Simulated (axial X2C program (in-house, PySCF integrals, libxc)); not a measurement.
# CuF: from the state search to constants

Aim: find the lowest determinant of CuF, scan the bond at several levels and fit the constants, once spin-free and once with spin–orbit coupling.

Program: an in-house X2C program for linear molecules on PySCF integrals. Level of theory: all-electron X2C, Cu dyall-v3z, F dyall-v3z. These are calculated values, not measurements.

**What was measured.**

Huber and Herzberg, Constants of Diatomic Molecules, 1979 reports, for the gas: bond length Re 1.74493 Å; harmonic wavenumber ωe 622.65 cm⁻¹.

The runs below are set against these values where they give the same quantity.

### Step 1. Input

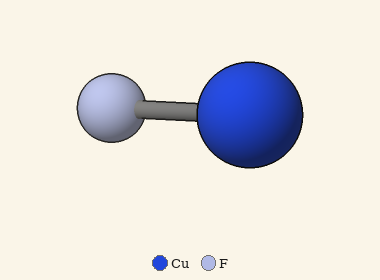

The two atoms at 1.760 Å (copper blue, fluorine light blue).

task.json

```json
{"zs": [29, 9], "q": 0, "bas": ["dyall-v3z", "dyall-v3z"], "levels": ["PBE0", "HF", "TPSS", "r2SCAN"], "cc": false, "r0": 1.76, "npts": 10, "nst": 2, "ntry": 6}
```

Keys: zs atomic numbers; q charge; bas basis sets; levels methods (HF also brings MP2); cc coupled cluster on or off; r0 starting distance in Å; npts points asked for on the curve; nst determinants followed; ntry starts of the search.

The run is started by

```sh
$ python so2c.py task.json out
```

Spin-free means the one-electron spin-free X2C Hamiltonian; two-component (2c) means X2C with spin–orbit coupling and atomic mean-field two-electron Coulomb and Gaunt terms. Basis: Cu dyall-v3z contracted to [9s9p6d3f2g], F dyall-v3z contracted to [6s5p2d1f]; Gaussian nuclei, density fitting. Masses: Cu 62.930 u, F 18.998 u.

Notation: σ, π±, δ± give the projection m of an orbital's angular momentum (0, ±1, ±2), α and β its spin, Λ and M_S the sums; ω is the projection of a spinor's total angular momentum and Ω the sum. Logs are in hartree.

The results follow Hamiltonian by Hamiltonian and level by level.

### Step 2. State search with PBE0

Determinants are compared with PBE0 at 1.760 Å.

Spin-free determinants:

```csv
ΔE (eV),state,open shells
0.00,"M_S = 0, Λ = 0",closed shell
1.44,"M_S = 1, Λ = 0",beyond closed shells: 2 × σα
1.82,"M_S = 1, Λ = 1","beyond closed shells: σα, π+α, π+β, π-α"
1.97,"M_S = 0, Λ = 1","beyond closed shells: σβ, π+α, π+β, π-α"
2.62,"M_S = 1, Λ = 2","beyond closed shells: σα, δ+α, δ+β, δ-α"
2.77,"M_S = 0, Λ = 2","beyond closed shells: σα, δ+α, δ+β, δ-β"
```

Two-component determinants:

```tsv
ΔE (eV)	state	open shells
0.00	Ω = 0	closed shell
1.44	Ω = 1	excess of +ω over −ω: 2 × ω = 1/2
1.77	Ω = 2	excess of +ω over −ω: ω = 1/2, ω = 3/2
1.92	Ω = 1	excess of +ω over −ω: ω = -1/2, ω = 3/2
2.53	Ω = 3	excess of +ω over −ω: ω = 1/2, ω = 5/2
2.67	Ω = 2	excess of +ω over −ω: ω = -1/2, ω = 5/2
5.72	Ω = 2	excess of +ω over −ω: ω = 1/2, ω = 3/2
```

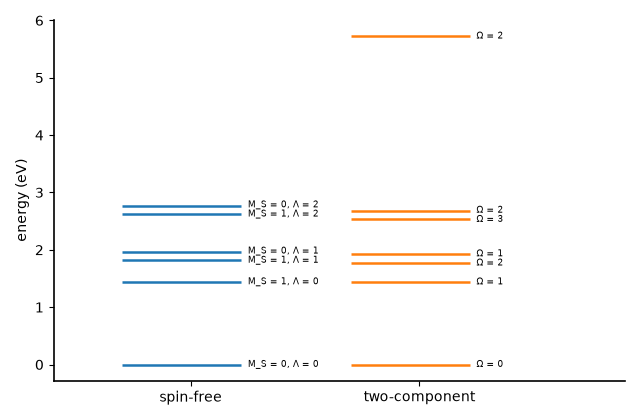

The determinants found, each set from its own lowest.

### Step 3. PBE0, spin-free

State followed: M_S = 0, Λ = 0 (closed shell). The scan is laid around 1.748 Å, a first estimate of the minimum, and this SCF restarts from the orbitals of the search.

Output at 1.748 Å:

```text
spin-free X2C-1e  PBE0
basis functions 143  fitting functions 831  grid points 5075
iter        total energy     max residual
   1      -1754.453138803     3.57e-01
   2      -1754.488572853     1.79e-03
   3      -1754.488464665     5.27e-03
   4      -1754.488606341     5.35e-04
   5      -1754.488605295     6.00e-04
   6      -1754.488608591     6.88e-05
   7      -1754.488608647     3.41e-05
   8      -1754.488608660     1.79e-05
   9      -1754.488608661     5.15e-07
converged
one-electron -2603.58954888  Coulomb 848.31283337  exact exchange -19.11952529  xc functional -59.10566995  nuclear repulsion 79.01330209
```

Along the bond, energies from the lowest point:

| R (Å) | E (eV) | μ (D) | HOMO (eV) | LUMO (eV) | iterations |
| --- | --- | --- | --- | --- | --- |
| 1.521 | 0.8003 | -3.91 | -7.19 | -2.62 | 11 |
| 1.591 | 0.3206 | -4.27 | -7.25 | -2.76 | 11 |
| 1.643 | 0.1219 | -4.52 | -7.30 | -2.86 | 10 |
| 1.696 | 0.0233 | -4.76 | -7.36 | -2.95 | 10 |
| 1.748 | 0.0000 | -5.00 | -7.42 | -3.04 | 9 |
| 1.809 | 0.0421 | -5.26 | -7.49 | -3.14 | 10 |
| 1.870 | 0.1373 | -5.52 | -7.57 | -3.25 | 10 |
| 1.949 | 0.3109 | -5.84 | -7.68 | -3.38 | 10 |
| 2.045 | 0.5692 | -6.22 | -7.79 | -3.53 | 10 |
| 2.185 | 0.9814 | -6.75 | -7.83 | -3.76 | 11 |

Dipoles are positive if F is the positive end.

Outer orbitals at the reference distance:

| symmetry | occupied | ε (eV) | atomic character |
| --- | --- | --- | --- |
| σα | yes | -29.71 | 84% F s, 6% Cu p, 5% Cu d |
| σα | yes | -10.98 | 70% F p, 24% Cu d, 2% Cu s |
| π+α | yes | -10.00 | 64% F p, 34% Cu d |
| π-α | yes | -10.00 | 64% F p, 34% Cu d |
| δ+α | yes | -8.40 | 100% Cu d |
| δ-α | yes | -8.40 | 100% Cu d |
| π-α | yes | -7.79 | 67% Cu d, 30% F p, 2% Cu p |
| π+α | yes | -7.79 | 67% Cu d, 30% F p, 2% Cu p |
| σα | yes | -7.42 | 66% Cu d, 17% Cu s, 16% F p |
| σα | no | -3.04 | 64% Cu s, 23% Cu p, 6% Cu d |
| π+α | no | 0.13 | 96% Cu p, 3% F p |
| π-α | no | 0.13 | 96% Cu p, 3% F p |
| σα | no | 1.04 | 90% Cu p, 5% Cu s, 3% Cu d |

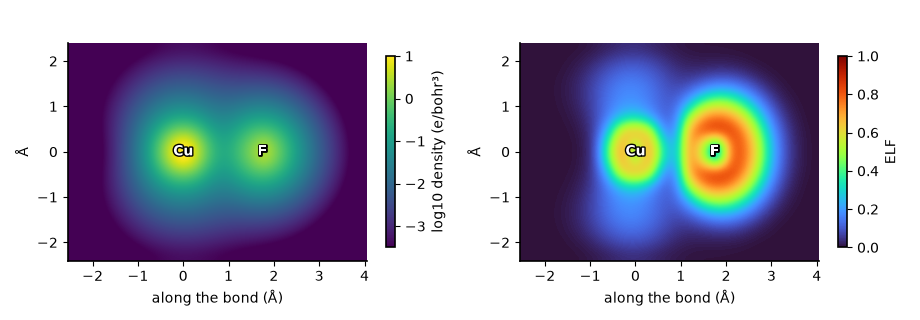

PBE0 fields in a plane through the axis, from a grid of 0.3 Å; Cu lies at z = 0 and F at z = 1.748 Å; the ELF is damped to zero where the density is low.

Re = 1.741 Å, ωe = 625 cm⁻¹, ωexe = 3.69 cm⁻¹, Be = 0.381 cm⁻¹, De = 4.03 eV, μ = -4.97 D.

### Step 4. HF, spin-free

The SCF at the reference distance of 1.748 Å:

```text
spin-free X2C-1e  HF
basis functions 143  fitting functions 831  grid points 5075
iter        total energy     max residual
   1      -1752.741514583     1.43e-01
   2      -1752.771817750     2.78e-02
   3      -1752.770404665     3.83e-02
   4      -1752.777183662     5.43e-03
   5      -1752.777630393     3.38e-03
   6      -1752.777899556     2.66e-03
   7      -1752.778152255     1.10e-03
   8      -1752.778202497     3.20e-04
   9      -1752.778206054     8.55e-05
  10      -1752.778206236     1.27e-05
  11      -1752.778206242     2.36e-06
  12      -1752.778206242     7.88e-07
converged
one-electron -2606.11120054  Coulomb 851.07590745  exact exchange -76.75621523  xc functional 0.00000000  nuclear repulsion 79.01330209
```

Re = 1.804 Å, ωe = 573 cm⁻¹, ωexe = 3.15 cm⁻¹, Be = 0.3551 cm⁻¹, De = 2.31 eV, μ = -6.41 D.

### Step 5. TPSS, spin-free

Output at 1.748 Å:

```text
spin-free X2C-1e  TPSS
basis functions 143  fitting functions 831  grid points 5075
iter        total energy     max residual
   1      -1754.870675550     2.23e-02
   2      -1754.831987962     8.95e-02
   3      -1754.873315383     1.19e-02
   4      -1754.872464369     1.41e-02
   5      -1754.874790027     4.58e-03
   6      -1754.874893924     7.81e-04
   7      -1754.874897206     1.18e-04
   8      -1754.874897281     4.14e-05
   9      -1754.874897290     4.54e-06
  10      -1754.874897290     6.25e-07
converged
one-electron -2602.28782453  Coulomb 846.93228515  exact exchange 0.00000000  xc functional -78.53266000  nuclear repulsion 79.01330209
```

Re = 1.733 Å, ωe = 638 cm⁻¹, ωexe = 3.99 cm⁻¹, Be = 0.3846 cm⁻¹, De = 4.36 eV, μ = -4.37 D.

### Step 6. r2SCAN, spin-free

Output at 1.748 Å:

```text
spin-free X2C-1e  r2SCAN
basis functions 143  fitting functions 831  grid points 5075
iter        total energy     max residual
   1      -1754.765686226     4.44e-02
   2      -1754.763050373     3.02e-02
   3      -1754.740448807     7.66e-02
   4      -1754.767423626     7.37e-03
   5      -1754.767928029     4.34e-03
   6      -1754.768059539     4.76e-04
   7      -1754.768061164     1.43e-04
   8      -1754.768061273     1.67e-05
   9      -1754.768061276     2.68e-06
  10      -1754.768061276     2.60e-07
converged
one-electron -2602.97169892  Coulomb 847.66879544  exact exchange 0.00000000  xc functional -78.47845988  nuclear repulsion 79.01330209
```

Re = 1.721 Å, ωe = 654 cm⁻¹, ωexe = 3.91 cm⁻¹, Be = 0.3898 cm⁻¹, De = 4.34 eV, μ = -4.47 D.

### Step 7. MP2, spin-free

Correlated methods: 18 electrons correlated (frozen shells, counted by type: Cu 3 s, 2 p; F 1 s), 228 virtual spinors in MP2.

MP2: Re = 1.720 Å, ωe = 639 cm⁻¹, Be = 0.3904 cm⁻¹, De = 4.48 eV.

### Step 8. A higher determinant, spin-free

State: M_S = 1, Λ = 0 (beyond closed shells: 2 × σα).

Output at the reference distance:

```text
spin-free X2C-1e  PBE0
basis functions 143  fitting functions 831  grid points 5075
iter        total energy     max residual
   1      -1754.399106341     3.75e-01
   2      -1754.435638410     1.81e-03
   3      -1754.435616666     3.26e-03
   4      -1754.435666973     4.55e-04
   5      -1754.435666409     4.49e-04
   6      -1754.435668324     6.75e-05
   7      -1754.435668362     1.04e-05
   8      -1754.435668365     9.65e-06
   9      -1754.435668365     8.93e-07
converged
one-electron -2598.97220193  Coulomb 843.62482600  exact exchange -19.10475482  xc functional -58.99683970  nuclear repulsion 79.01330209
```

| R (Å) | E above the lowest PBE0 point (eV) |
| --- | --- |
| 1.521 | 2.332 |
| 1.591 | 1.800 |
| 1.643 | 1.578 |
| 1.696 | 1.468 |
| 1.748 | 1.441 |
| 1.809 | 1.486 |
| 1.870 | 1.589 |
| 1.949 | 1.775 |
| 2.045 | 2.047 |

Re = 1.742 Å, ωe = 655 cm⁻¹, ωexe = 4.13 cm⁻¹, Be = 0.3806 cm⁻¹, μ = -2.30 D. Te = 1.44 eV.

### Step 9. The spin-free curves together

Energy (eV) of the followed determinant, spin-free, from each level's lowest point:

| R (Å) | PBE0 | HF | MP2 | TPSS | r2SCAN |
| --- | --- | --- | --- | --- | --- |
| 1.521 | 0.800 | 1.211 | 0.653 | 0.765 | 0.693 |
| 1.591 | 0.321 | 0.596 | 0.231 | 0.294 | 0.248 |
| 1.643 | 0.122 | 0.305 | 0.069 | 0.104 | 0.075 |
| 1.696 | 0.023 | 0.125 | 0.000 | 0.014 | 0.000 |
| 1.748 | 0.000 | 0.030 | 0.001 | 0.000 | 0.000 |
| 1.809 | 0.042 | 0.000 | 0.067 | 0.052 | 0.067 |
| 1.870 | 0.137 | 0.035 | 0.182 | 0.156 | 0.185 |
| 1.949 | 0.311 | 0.145 | 0.379 | 0.339 | 0.385 |
| 2.045 | 0.569 | 0.345 | 0.664 | 0.605 | 0.669 |
| 2.185 | 0.981 | 0.700 | 1.114 | 1.019 | 1.110 |

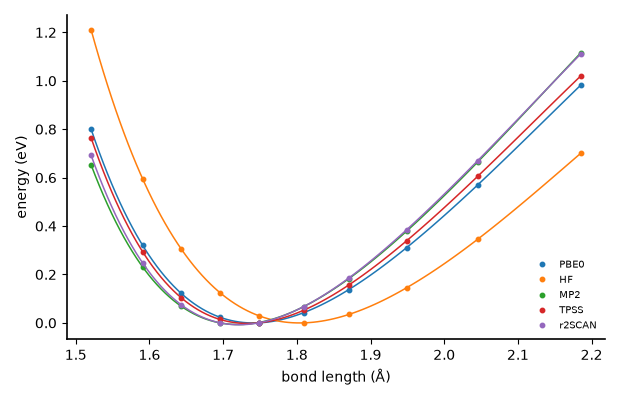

Curves of the followed state, spin-free, each from its own lowest point.

### Step 10. PBE0, 2c

State followed: Ω = 0 (closed shell). The scan is laid around 1.748 Å, a first estimate of the minimum, and this SCF restarts from the orbitals of the search.

Output at 1.748 Å:

```text
two-component X2C + atomic mean field  PBE0
basis functions 143  fitting functions 831  grid points 5075
iter        total energy     max residual
   1      -1753.963713988     3.57e-01
   2      -1753.999190245     1.79e-03
   3      -1753.999098468     4.74e-03
   4      -1753.999222046     5.46e-04
   5      -1753.999221052     6.10e-04
   6      -1753.999224433     6.76e-05
   7      -1753.999224488     3.40e-05
   8      -1753.999224500     1.80e-05
   9      -1753.999224502     5.25e-07
converged
one-electron -2602.36010310  Coulomb 848.06651021  exact exchange -19.11421613  xc functional -59.08917088  nuclear repulsion 79.01330209  atomic mean-field constant -0.51554670
```

Along the bond, energies from the lowest point:

| R (Å) | E (eV) | μ (D) | HOMO (eV) | LUMO (eV) | iterations |
| --- | --- | --- | --- | --- | --- |
| 1.521 | 0.8040 | -3.91 | -7.17 | -2.62 | 12 |
| 1.591 | 0.3228 | -4.27 | -7.23 | -2.76 | 11 |
| 1.643 | 0.1232 | -4.52 | -7.28 | -2.85 | 10 |
| 1.696 | 0.0239 | -4.76 | -7.34 | -2.95 | 10 |
| 1.748 | 0.0000 | -5.00 | -7.40 | -3.04 | 9 |
| 1.809 | 0.0416 | -5.26 | -7.47 | -3.14 | 10 |
| 1.870 | 0.1363 | -5.52 | -7.55 | -3.24 | 10 |
| 1.949 | 0.3094 | -5.84 | -7.65 | -3.37 | 10 |
| 2.045 | 0.5673 | -6.22 | -7.77 | -3.53 | 10 |
| 2.185 | 0.9791 | -6.75 | -7.80 | -3.75 | 11 |

Dipoles are positive if F is the positive end.

Outer spinors at the reference distance:

| ω | occupied | ε (eV) | atomic character | λ mixture |
| --- | --- | --- | --- | --- |
| 1/2 | yes | -29.71 | 84% F s, 6% Cu p, 5% Cu d | 100% σ |
| 1/2 | yes | -10.98 | 70% F p, 24% Cu d, 2% Cu s | 100% σ |
| 1/2 | yes | -10.03 | 63% F p, 35% Cu d | 100% π |
| 3/2 | yes | -9.98 | 64% F p, 34% Cu d | 100% π |
| 3/2 | yes | -8.52 | 99% Cu d | 98% δ, 2% π |
| 5/2 | yes | -8.30 | 100% Cu d | 100% δ |
| 1/2 | yes | -7.86 | 65% Cu d, 31% F p, 2% Cu p | 95% π, 5% σ |
| 3/2 | yes | -7.74 | 68% Cu d, 29% F p, 2% Cu p | 99% π, 1% δ |
| 1/2 | yes | -7.40 | 67% Cu d, 16% Cu s, 16% F p | 95% σ, 5% π |
| 1/2 | no | -3.04 | 63% Cu s, 23% Cu p, 6% Cu d | 100% σ |
| 1/2 | no | 0.12 | 96% Cu p, 3% F p | 100% π |
| 3/2 | no | 0.14 | 96% Cu p, 3% F p | 100% π |
| 1/2 | no | 1.04 | 90% Cu p, 5% Cu s, 3% Cu d | 100% σ |

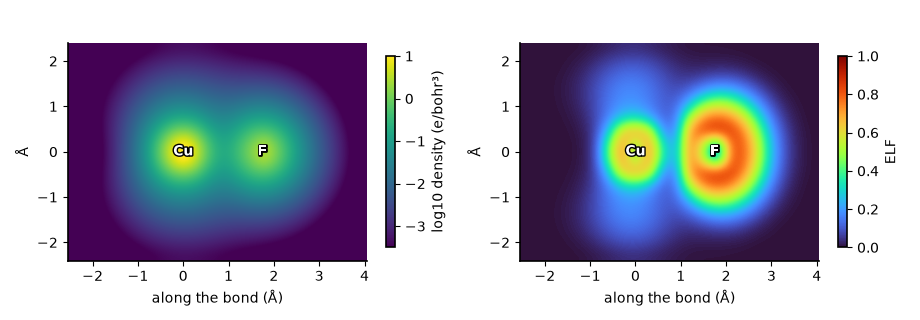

PBE0 fields in a plane through the axis, from a grid of 0.3 Å; Cu lies at z = 0 and F at z = 1.748 Å; the ELF is damped to zero where the density is low.

Re = 1.742 Å, ωe = 624 cm⁻¹, ωexe = 3.69 cm⁻¹, Be = 0.3808 cm⁻¹, De = 4.03 eV, μ = -4.97 D.

### Step 11. HF, 2c

The SCF at the reference distance of 1.748 Å:

```text
two-component X2C + atomic mean field  HF
basis functions 143  fitting functions 831  grid points 5075
iter        total energy     max residual
   1      -1752.252702004     1.43e-01
   2      -1752.283003203     2.80e-02
   3      -1752.281601806     3.83e-02
   4      -1752.288363427     5.42e-03
   5      -1752.288810775     3.38e-03
   6      -1752.289080658     2.66e-03
   7      -1752.289334545     1.10e-03
   8      -1752.289385788     3.20e-04
   9      -1752.289389593     8.43e-05
  10      -1752.289389841     3.94e-05
  11      -1752.289389874     2.58e-05
  12      -1752.289389892     1.12e-05
  13      -1752.289389895     1.86e-06
  14      -1752.289389896     3.78e-07
converged
one-electron -2604.88259657  Coulomb 850.83051075  exact exchange -76.73505947  xc functional 0.00000000  nuclear repulsion 79.01330209  atomic mean-field constant -0.51554670
```

Re = 1.804 Å, ωe = 573 cm⁻¹, ωexe = 3.15 cm⁻¹, Be = 0.3549 cm⁻¹, De = 2.30 eV, μ = -6.41 D.

### Step 12. TPSS, 2c

Output at 1.748 Å:

```text
two-component X2C + atomic mean field  TPSS
basis functions 143  fitting functions 831  grid points 5075
iter        total energy     max residual
   1      -1754.381102301     2.23e-02
   2      -1754.342158627     8.99e-02
   3      -1754.383752185     1.18e-02
   4      -1754.382864017     1.42e-02
   5      -1754.385212231     4.62e-03
   6      -1754.385317332     7.93e-04
   7      -1754.385320702     1.21e-04
   8      -1754.385320781     4.22e-05
   9      -1754.385320790     4.59e-06
  10      -1754.385320790     6.32e-07
converged
one-electron -2601.05884996  Coulomb 846.68646293  exact exchange 0.00000000  xc functional -78.51068915  nuclear repulsion 79.01330209  atomic mean-field constant -0.51554670
```

Re = 1.734 Å, ωe = 637 cm⁻¹, ωexe = 3.99 cm⁻¹, Be = 0.3843 cm⁻¹, De = 4.36 eV, μ = -4.37 D.

### Step 13. r2SCAN, 2c

The SCF at the reference distance of 1.748 Å:

```text
two-component X2C + atomic mean field  r2SCAN
basis functions 143  fitting functions 831  grid points 5075
iter        total energy     max residual
   1      -1754.275813089     4.44e-02
   2      -1754.273185843     3.02e-02
   3      -1754.250505627     7.69e-02
   4      -1754.277547909     7.41e-03
   5      -1754.278054804     4.34e-03
   6      -1754.278186225     4.78e-04
   7      -1754.278187859     1.44e-04
   8      -1754.278187969     1.68e-05
   9      -1754.278187972     2.70e-06
  10      -1754.278187972     2.62e-07
converged
one-electron -2601.74355774  Coulomb 847.42383550  exact exchange 0.00000000  xc functional -78.45622112  nuclear repulsion 79.01330209  atomic mean-field constant -0.51554670
```

Re = 1.722 Å, ωe = 653 cm⁻¹, ωexe = 3.9 cm⁻¹, Be = 0.3896 cm⁻¹, De = 4.33 eV, μ = -4.47 D.

### Step 14. Correlated methods, 2c

Correlated methods: 18 electrons correlated (frozen shells, counted by type: Cu 3 s, 2 p; F 1 s), 228 virtual spinors in MP2.

MP2: Re = 1.721 Å, ωe = 639 cm⁻¹, Be = 0.3901 cm⁻¹, De = 4.47 eV.

### Step 15. A higher determinant, 2c

State: Ω = 1 (excess of +ω over −ω: 2 × ω = 1/2).

Output at the reference distance:

```text
two-component X2C + atomic mean field  PBE0
basis functions 143  fitting functions 831  grid points 5075
iter        total energy     max residual
   1      -1753.909744133     3.75e-01
   2      -1753.946320504     1.81e-03
   3      -1753.946299752     3.21e-03
   4      -1753.946348809     4.63e-04
   5      -1753.946348260     4.45e-04
   6      -1753.946350135     6.78e-05
   7      -1753.946350175     9.78e-06
   8      -1753.946350177     9.27e-06
   9      -1753.946350178     2.93e-06
converged
one-electron -2597.74434934  Coulomb 843.37951609  exact exchange -19.09933879  xc functional -58.97993353  nuclear repulsion 79.01330209  atomic mean-field constant -0.51554670
```

| R (Å) | E above the lowest PBE0 point (eV) |
| --- | --- |
| 1.521 | 2.334 |
| 1.591 | 1.800 |
| 1.643 | 1.578 |
| 1.696 | 1.467 |
| 1.748 | 1.439 |
| 1.809 | 1.483 |
| 1.870 | 1.586 |
| 1.949 | 1.772 |
| 2.045 | 2.043 |

Re = 1.743 Å, ωe = 655 cm⁻¹, ωexe = 4.13 cm⁻¹, Be = 0.3803 cm⁻¹, μ = -2.30 D. Te = 1.44 eV.

### Step 16. The 2c curves together

Energy (eV) of the followed determinant, 2c, from each level's lowest point:

| R (Å) | PBE0 | HF | MP2 | TPSS | r2SCAN |
| --- | --- | --- | --- | --- | --- |
| 1.521 | 0.804 | 1.216 | 0.657 | 0.768 | 0.696 |
| 1.591 | 0.323 | 0.599 | 0.233 | 0.296 | 0.250 |
| 1.643 | 0.123 | 0.308 | 0.070 | 0.105 | 0.076 |
| 1.696 | 0.024 | 0.126 | 0.000 | 0.015 | 0.001 |
| 1.748 | 0.000 | 0.031 | 0.000 | 0.000 | 0.000 |
| 1.809 | 0.042 | 0.000 | 0.065 | 0.052 | 0.067 |
| 1.870 | 0.136 | 0.034 | 0.180 | 0.155 | 0.184 |
| 1.949 | 0.309 | 0.144 | 0.376 | 0.338 | 0.383 |
| 2.045 | 0.567 | 0.343 | 0.660 | 0.603 | 0.667 |
| 2.185 | 0.979 | 0.698 | 1.110 | 1.017 | 1.108 |

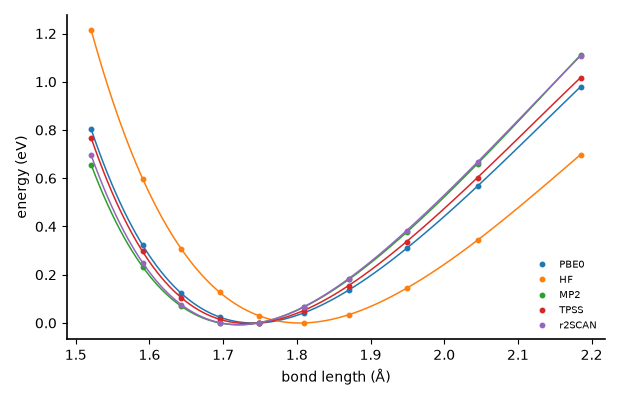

Curves of the followed state, 2c, each from its own lowest point.

Time for the job: 65 s (1 thread, shared host).

### Step 17. Constants

Lowest determinant that the search found at its distance, spin-free: M_S = 0, Λ = 0 (closed shell).

Lowest determinant that the search found at its distance, 2c: Ω = 0 (closed shell).

```json
{"Hamiltonian": "spin-free", "level": "PBE0", "Re (Å)": "1.741", "ωe (cm⁻¹)": "625", "De (eV)": "4.03", "μ (D)": "-4.97"}
{"Hamiltonian": "spin-free", "level": "HF", "Re (Å)": "1.804", "ωe (cm⁻¹)": "573", "De (eV)": "2.31", "μ (D)": "-6.41"}
{"Hamiltonian": "spin-free", "level": "MP2", "Re (Å)": "1.720", "ωe (cm⁻¹)": "639", "De (eV)": "4.48", "μ (D)": "n/a"}
{"Hamiltonian": "spin-free", "level": "TPSS", "Re (Å)": "1.733", "ωe (cm⁻¹)": "638", "De (eV)": "4.36", "μ (D)": "-4.37"}
{"Hamiltonian": "spin-free", "level": "r2SCAN", "Re (Å)": "1.721", "ωe (cm⁻¹)": "654", "De (eV)": "4.34", "μ (D)": "-4.47"}
{"Hamiltonian": "2c", "level": "PBE0", "Re (Å)": "1.742", "ωe (cm⁻¹)": "624", "De (eV)": "4.03", "μ (D)": "-4.97"}
{"Hamiltonian": "2c", "level": "HF", "Re (Å)": "1.804", "ωe (cm⁻¹)": "573", "De (eV)": "2.30", "μ (D)": "-6.41"}
{"Hamiltonian": "2c", "level": "MP2", "Re (Å)": "1.721", "ωe (cm⁻¹)": "639", "De (eV)": "4.47", "μ (D)": "n/a"}
{"Hamiltonian": "2c", "level": "TPSS", "Re (Å)": "1.734", "ωe (cm⁻¹)": "637", "De (eV)": "4.36", "μ (D)": "-4.37"}
{"Hamiltonian": "2c", "level": "r2SCAN", "Re (Å)": "1.722", "ωe (cm⁻¹)": "653", "De (eV)": "4.33", "μ (D)": "-4.47"}
```

Dipoles are positive if F is the positive end.

Measured (Huber and Herzberg, Constants of Diatomic Molecules, 1979): Re = 1.74493 Å, ωe = 622.65 cm⁻¹.

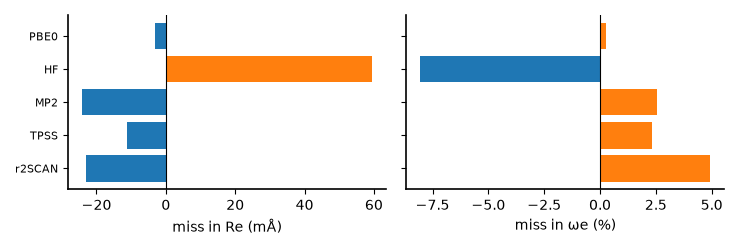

How far each level lies from the measured constants (2c results).

Time per point (s) on 1 thread, shared host (2c runs); the times are rough: PBE0 0.35, HF 0.22, MP2 0.44, TPSS 0.51, r2SCAN 0.46.

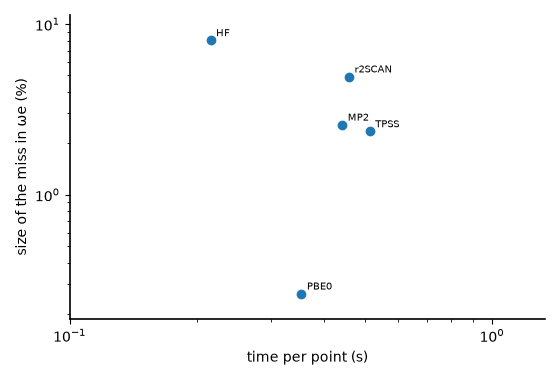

What each level's time buys in the wavenumber.

Against the measured constants, the bond length is nearest at PBE0 (-3 mÅ) and farthest at HF (+59 mÅ); the wavenumber is nearest at PBE0 (+0.3 %) and farthest at HF (-8.0 %). At MP2, going from spin-free to two-component changes Re by +1 mÅ, ωe by -0.1 %, which is small (part of it comes from the scalar share of the two-electron terms). De moves by -0.01 eV; both De rest on single-determinant atoms, which can miss part of an open shell's spin–orbit lowering.

De refers to Cu + F, each in the lowest determinant found, which need not be this curve's own limit. Each curve is one determinant whose occupation by symmetry is held fixed; it was picked as the lowest of a PBE0 search that is not exhaustive. The closed shell is kept restricted; where the fragments are open shells, the energy then runs too high at long range. Dissociation energies refer to the lowest single-determinant-based atoms at the same level and basis. The meta-GGAs lack a current-density term, which matters for open shells with orbital currents, atoms included.

Timing: 13 timed runs behind this (inputs of 2 atoms) needed 1.4 to 12 s of wall time each (median 4.4 s), on one thread (processor not recorded).
